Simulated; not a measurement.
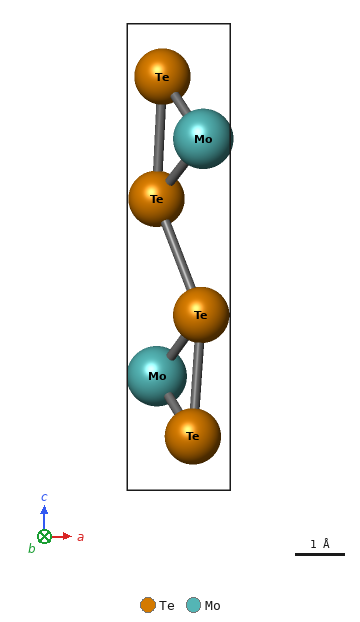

*The structure as given in the input (ball-and-stick view of the cell of the calculation, along the b axis). An atom can appear more than once, as a periodic image.*

**Run report: MoTe2, single-point calculation**

The run: single-point calculation of MoTe2 (6 atoms in the cell). Method and program: DFT, PBE, dispersion d3bj, plane waves, PAW, no spin polarisation.

The structure derives from an entry of the Crystallography Open Database. Some settings of this run were made unusual or wrong on purpose.

Input file
```yaml
crystal:
  lattice:
    - [2.4474808, 0.0, 0.0]
    - [-1.2237404, 2.11958055, 0.0]
    - [0.0, 0.0, 9.59059136]
  atoms:
    - { symbol: Te, position: [0.2837229855, 0.6645720359, 0.6246329247] }
    - { symbol: Te, position: [0.6360944481, 0.3295939929, 0.115412764] }
    - { symbol: Te, position: [0.3410447894, 0.6168958628, 0.8867188462] }
    - { symbol: Te, position: [0.716731913, 0.3808283558, 0.3756778558] }
    - { symbol: Mo, position: [0.2851926206, 0.6431424658, 0.2444259357] }
    - { symbol: Mo, position: [0.7372132434, 0.3649672867, 0.7531316736] }
basis:
  ecutwfc: 420
kpoints:
  mp_grid: { grid: [12, 12, 2] }
hamiltonian:
  xc: pbe
  dispersion: d3bj
scf:
  occupations: { method: gaussian, width: 0.05 }
  max_iter: 75
output:
  forces: true
  eigenvalues: true
  stress: true
```

Run on 2 threads of Arm Neoverse V2, 24 GiB of memory available, shared host.

Launched with:
```bash
dft run input.yaml --threads 2 --pin off --max-ram 5120MiB --backend cpu --events-out ev --progress --plain --runs-dir out
```

What the program printed
```
Engine: dft, aarch64-unknown-linux-gnu
Pseudopotentials: kind: paw
Pseudopotential: Te, paw, valence charge 16, recommended cutoff 420 eV (normal), Te.paw
Pseudopotential: Mo, paw, valence charge 14, recommended cutoff 420 eV (normal), Mo.paw
Functional definition: PBE
  parameter kappa = 0.804
  parameter beta = 0.06672455060314922
  exchange = pbe_x(kappa = kappa, mu = beta*pi^2/3)
  correlation = pbe_c(beta = beta)
Crystal: 6 atoms, lattice volume = 49.752 Å³
Basis set: ecut = 420 eV, 939 PW (Γ), exchange–correlation on 36×36×144 points (8 copies of the dense FFT grid, shifted against one another)
Bands: 56, of which v1, the nominal top of the filled ones, is band 46 counted from 1 (45 counted from 0)
Symmetry: 1 space group operations
Space group: P1 (ITA 1), of the structure as read, at distance tolerance 3.7e-5 Å
k-points: 148 of 288 (time reversal used)
Non-local potential: Te, projectors of the file, l = 0: 2, l = 1: 2, l = 2: 2, l = 3: 2
Non-local potential: Mo, projectors of the file, l = 0: 3, l = 1: 2, l = 2: 2, l = 3: 1
PAW form: soft (Blöchl's): semilocal exchange-correlation on the pseudo side does not see the compensation charge
PAW one-centre angular grid: Te, 590 points (default); XC on 64 Gauss nodes
PAW one-centre angular grid: Mo, 590 points (default); XC on 64 Gauss nodes
Initial density: superposition of atomic densities (neutral atoms: chi_scale 0, normalization atom), corrected by the library's trained network
Initial wavefunctions: pseudopotential atomic-orbital guess
Functional: x = pbe(κ = 0.804, μ = 0.2195149727645171), c = pbe(β = 0.06672455060314922)
SCF iter   1: F=—  HF=-37717.975825 eV  |F-HF|=—  |Δ(HF+E_count)|=         —  Δρ=3.84e-1  dr2=7.11e1  ethr=1.77e-3  ⟨swp⟩=9.0  Hψ=43758  notcnv=0  defer=165
preconditioner: auto → Kerker (q_TF=auto, 3.023 Å⁻¹)  [metal: Δε(μ)=0.019 eV  Ē_g=34.054 eV  σ=0.050 eV  W_gap=0.21  n_scr=14 (ndim 8)  ℏωp=49.4 eV  f_vac=0.000  D(μ)=2.01/eV (n_scr^D=8)]
SCF iter   2: F=—  HF=-37702.829078 eV  |F-HF|=—  |Δ(HF+E_count)|=    1.51e1  Δρ=2.09e-1  dr2=2.29e1  ethr=1.77e-3  ⟨swp⟩=4.1  Hψ=20178  notcnv=0  defer=589
SCF iter   3: F=—  HF=-37696.640055 eV  |F-HF|=—  |Δ(HF+E_count)|=    6.19e0  Δρ=3.45e-2  dr2=8.23e-1  ethr=1.77e-3  ⟨swp⟩=4.1  Hψ=18897  notcnv=0  defer=576
SCF iter   4: F=—  HF=-37696.477685 eV  |F-HF|=—  |Δ(HF+E_count)|=   1.62e-1  Δρ=5.74e-3  dr2=3.17e-2  ethr=8.94e-4  ⟨swp⟩=2.8  Hψ=12835  notcnv=0  defer=582
SCF iter   5: F=—  HF=-37696.471191 eV  |F-HF|=—  |Δ(HF+E_count)|=   6.49e-3  Δρ=1.26e-3  dr2=1.26e-3  ethr=3.44e-5  ⟨swp⟩=2.5  Hψ=12138  notcnv=0  defer=580
SCF iter   6: F=—  HF=-37696.470830 eV  |F-HF|=—  |Δ(HF+E_count)|=   3.61e-4  Δρ=3.80e-4  dr2=1.27e-4  ethr=1.37e-6  ⟨swp⟩=2.4  Hψ=13135  notcnv=0  defer=580
SCF iter   7: F=—  HF=-37696.470811 eV  |F-HF|=—  |Δ(HF+E_count)|=   1.91e-5  Δρ=7.97e-5  dr2=6.36e-6  ethr=1.38e-7  ⟨swp⟩=2.7  Hψ=13714  notcnv=0  defer=579
SCF iter   8: F=—  HF=-37696.470812 eV  |F-HF|=—  |Δ(HF+E_count)|=   1.60e-6  Δρ=2.14e-5  dr2=7.72e-7  ethr=6.91e-9  ⟨swp⟩=3.0  Hψ=14637  notcnv=0  defer=579
SCF iter   9: F=-37696.470812 eV  HF=-37696.470812 eV  |F-HF|=2.99e-8  |Δ(HF+E_count)|=   9.99e-8  Δρ=6.48e-6  dr2=3.05e-8  ethr=1.09e-10  ⟨swp⟩=17.6  Hψ=47779  notcnv=0
SCF 1 converged in 9 iterations: F = -37696.470812 eV  dr2 = 3.05e-8
  greatest PAW one-centre occupation: 1.069 electrons in one spin orbital (limit 2), on the Mo atom at site 4 (counted from 0), in its partial waves of l = 1
```

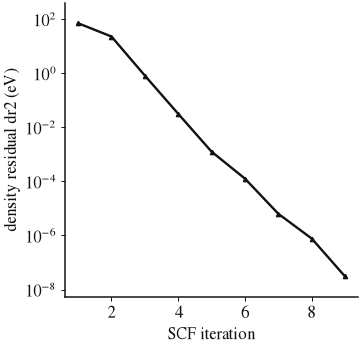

*Convergence of the self-consistent field: density residual dr2 against the SCF iteration.*

The residual falls at every step.

```
SCF converged after 9 iterations
Free energy (F): -37696.470812 eV
Harris-Foulkes:  -37696.470812 eV  (|F-HF|=2.99e-8)
Internal energy: -37696.469465 eV  (E = F + TS)
E sigma→0 (E₀):  -37696.470139 eV
Entropy (-TS):   -0.001347 eV (-0.224 meV/atom)
Fermi energy:    46.491761 eV
--- Per-component energies (eV) ---
  E_band       = 1474.861050
  E_kinetic    = 2004.140127
  E_local      = -1720.372577  (includes V_loc(G=0)·N_el)
  E_nonlocal   = -860.318435
  E_hartree    = 2476.279314
  E_xc         = -971.717155
  E_vxc        = -1017.724591  (∫ρ·V_xc dr)
  E_paw        = -25117.081074  (= ΣΔE_a)
  E_vpaw       = -1883.421163  (= ΣTr[D̂ρ^β])
  E_aug_tail   = -0.000772  (compensation charges beyond the density's cutoff)
  E_ewald      = -13497.484377
  E_disp       = -9.914517  (pairwise vdW)
  E_smearing   = -0.001347  (= −TS)
  E_closure    = -0.000000  (closes the sum)
  Σ components = -37696.470812   (vs F -37696.470812, Δ=0.00e0)
--- Forces (eV/Å), atoms counted from 1 ---
  atom   1  Te    22.88474325    12.35820384   -75.37116778
  atom   2  Te    -1.46747924    -3.60095602   -59.89169349
  atom   3  Te     5.24218753     8.58505264    57.03570022
  atom   4  Te   -15.28337836   -10.38637717    67.95943516
  atom   5  Mo    17.23703976    13.58553706    -3.40585874
  atom   6  Mo   -28.61311654   -20.54145965    13.67358153
  max |Σ_I F_I| component: 3.60e-6 eV/Å
--- Stress (GPa, compression-positive) ---
     1186.763766     114.300548    -110.706606
      114.300547     978.558722     -42.959466
     -110.706607     -42.959467    1292.936153
  P = ⅓ Tr σ = 1152.7529 GPa (11527.529 kbar)
--- Band table (eV; the first three rows and the last of 148) ---
  k-point 0: bands = ["-19.3550", "-19.3069", "1.1650", "1.6293", "2.3438", "2.6970", "3.0400", "3.2188", "3.5625", "3.5916", "3.9262", "3.9853", "4.0722", "4.1088", "4.3212", "4.3975", "4.4535", "4.4938", "4.5715", "4.6321", "4.7388", "4.8149", "5.5430", "5.9259", "10.2044", "10.2122", "10.5773", "10.7538", "21.3074", "23.8760", "25.0611", "29.9327", "30.6004", "32.3999", "36.9299", "37.0214", "37.3868", "37.6822", "38.3944", "40.1222", "41.2407", "41.3225", "41.6699", "41.7917", "45.9552", "47.1974", "48.0205", "48.1964", "52.5469", "53.2403", "53.9684", "54.2981", "54.6073", "55.9046", "56.1707", "56.6552"]
  k-point 1: bands = ["-19.3550", "-19.3069", "1.1650", "1.6293", "2.3441", "2.6963", "3.0400", "3.2184", "3.5588", "3.5955", "3.9266", "3.9861", "4.0701", "4.1096", "4.3267", "4.4114", "4.4429", "4.4729", "4.5951", "4.6176", "4.7463", "4.8103", "5.5514", "5.9175", "10.2076", "10.2089", "10.5773", "10.7538", "21.6835", "22.6893", "27.2117", "27.6309", "31.8622", "32.0627", "36.9392", "37.0114", "37.3875", "37.6811", "39.2436", "39.3269", "41.2596", "41.3022", "41.6697", "41.7923", "45.9824", "46.8165", "48.0405", "48.1878", "53.2583", "53.7413", "53.7596", "54.4734", "54.6158", "55.3045", "56.3985", "56.5563"]
  k-point 2: bands = ["-19.3012", "-19.2520", "1.1019", "1.5640", "2.3035", "2.5776", "2.9786", "3.1718", "3.6178", "3.6409", "3.9622", "3.9899", "4.1131", "4.1420", "4.3241", "4.4089", "4.4525", "4.5299", "4.5820", "4.6160", "4.7082", "4.7695", "5.8163", "6.1563", "9.9066", "9.9353", "10.5317", "10.6828", "21.6058", "24.0874", "25.4285", "29.9184", "31.0790", "32.7316", "36.4683", "36.5744", "37.7199", "37.9945", "38.5264", "38.6032", "40.7356", "41.0818", "41.1617", "43.2063", "46.8600", "47.5991", "48.7727", "49.1680", "50.9335", "52.4149", "53.0442", "53.6226", "53.9166", "54.7412", "55.1870", "55.6926"]
  k-point 147: bands = ["-18.4969", "-18.4414", "0.2961", "0.4665", "1.2869", "1.3244", "2.2106", "2.3414", "3.5848", "3.6395", "3.8806", "3.9260", "4.3107", "4.3990", "4.8518", "4.9669", "4.9799", "5.0046", "5.0945", "5.1634", "5.2347", "5.2455", "6.9362", "7.0970", "9.1694", "9.2159", "9.9638", "10.1223", "27.2822", "27.4686", "29.1300", "29.3085", "32.0655", "32.1827", "32.6973", "32.9637", "36.6042", "37.0279", "37.8155", "38.1743", "39.8001", "40.4922", "44.4001", "44.6310", "46.4501", "46.6965", "47.3893", "47.7803", "48.7948", "49.0766", "49.8737", "50.2705", "51.8966", "52.8506", "53.0039", "54.2253"]
```

Outcome

| quantity | value |
| --- | --- |
| outcome | converged |
| space group (tolerance 0.01 Å) | P1 (1) |
| electrons treated | 92 |
| free energy | −37696.4708 eV |
| Fermi energy | 46.492 eV |
| gap on the k-point mesh | none (metallic) |
| pressure | 1152.75 GPa |
| largest force (length of the vector) | 79.732 eV/Å |
| wall time | 24 s (CPU time 48 s) |
| peak memory | 0.55 GiB |

This input holds a deliberate fault: a lattice far too small (`crystal.lattice`). The atoms are squeezed together and the pressure is enormous. The program still converged, but the numbers can't be taken as results for the intended system.
